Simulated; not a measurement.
Start from this file.

```
Ir
1.0
     3.94213    0.00000    0.00000
     0.00000    3.94213    0.00000
     0.00000    0.00000    3.94213
Ir
4
Direct
  0.00000 0.00000 0.00000
  0.00000 0.50000 0.50000
  0.50000 0.00000 0.50000
  0.50000 0.50000 0.00000
```

Work out the structure from the coordinates.

The element is iridium. The symmetry is that of Fm-3m (No. 225), on a face-centred cubic lattice. This arrangement goes by the name face-centred cubic (Cu type). The cell holds four atoms. Ir bonds to twelve Ir in a cuboctahedral arrangement at 2.79 Å. The bonds build a three-dimensional framework.

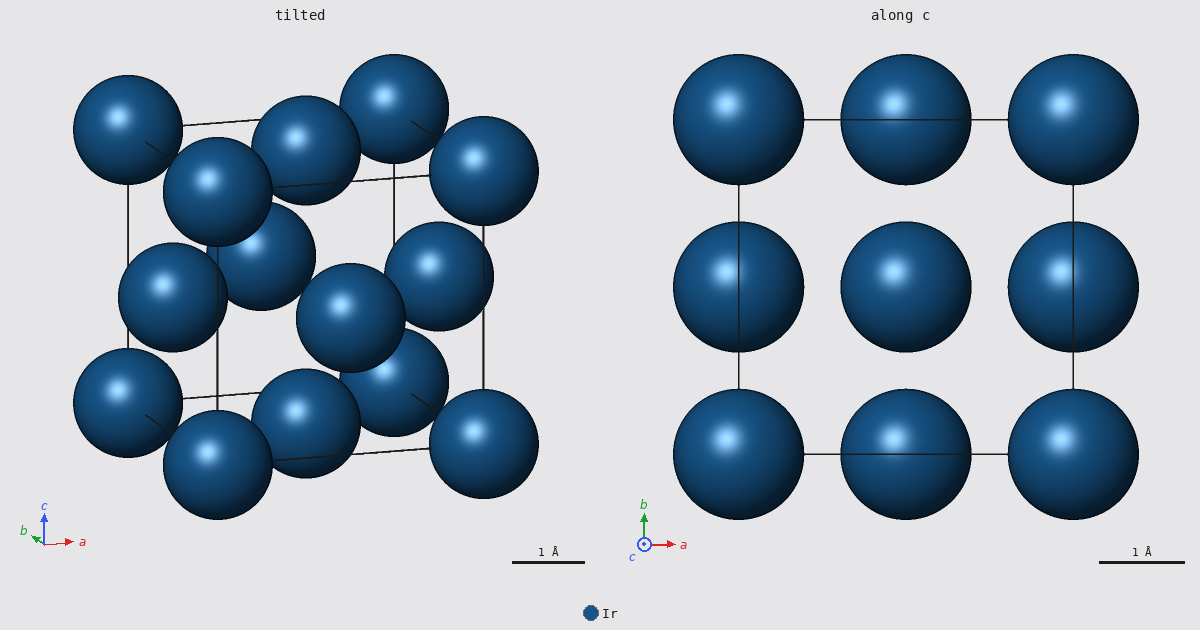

An orthographic spheres-only view of the structure, slightly off an axis and along the c axis. One conventional unit cell is outlined, and atoms on its boundary appear in each equivalent place. Colours: iridium blue.

Origin of the cell: a structure as deposited in the Crystallography Open Database, with elements exchanged, so it need not be a known form of the compound. The cell was then strained or its atoms displaced on purpose. A calculation with the program used it as input.

At this level of theory the cell isn't at rest (stretched, at -17 GPa), so its distances can differ from those at equilibrium, the more so the softer the solid.

Time and hardware: the PBE single point behind this needed 3.8 s (wall time) on one thread (processor not recorded). The program was a development build.
